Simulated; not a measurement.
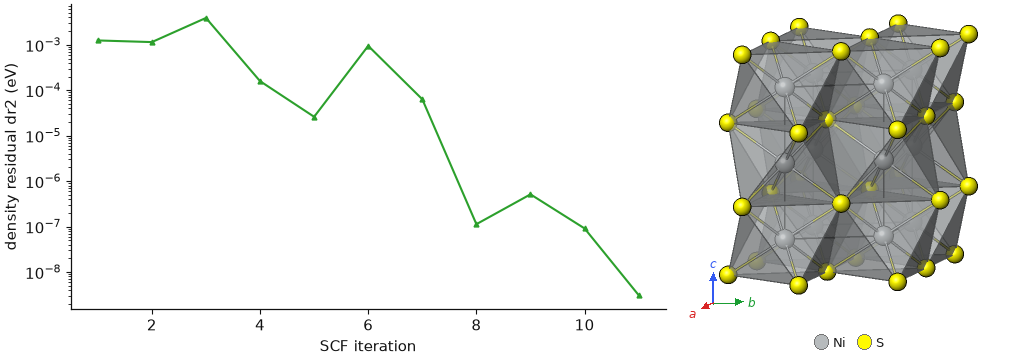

Beside the plot: the structure in its conventional cell.

The plot shows the SCF iterations of a calculation: density residual dr2. The run starts from the density of an earlier run.

The run: NiS (P6_3mc, 4 atoms in the cell), by DFT PBE, spin-orbit coupling, plane waves, PAW; cutoff 420 eV, 12×12×6 k-mesh, Gaussian smearing of 0.05 eV.

Was self-consistency reached?

It was still iterating, at step 11, when the time limit ended it. The residual goes from 1.2 × 10⁻³ at the first step to 3 × 10⁻⁹ at the last. From the first spectrum the program read the system as a metal and chose the Kerker preconditioner.

Cost: the PBE single point with spin-orbit coupling behind this was stopped at its time limit after 1.9 min of wall time on 4 threads of Arm Neoverse V2. Shared host; development build.
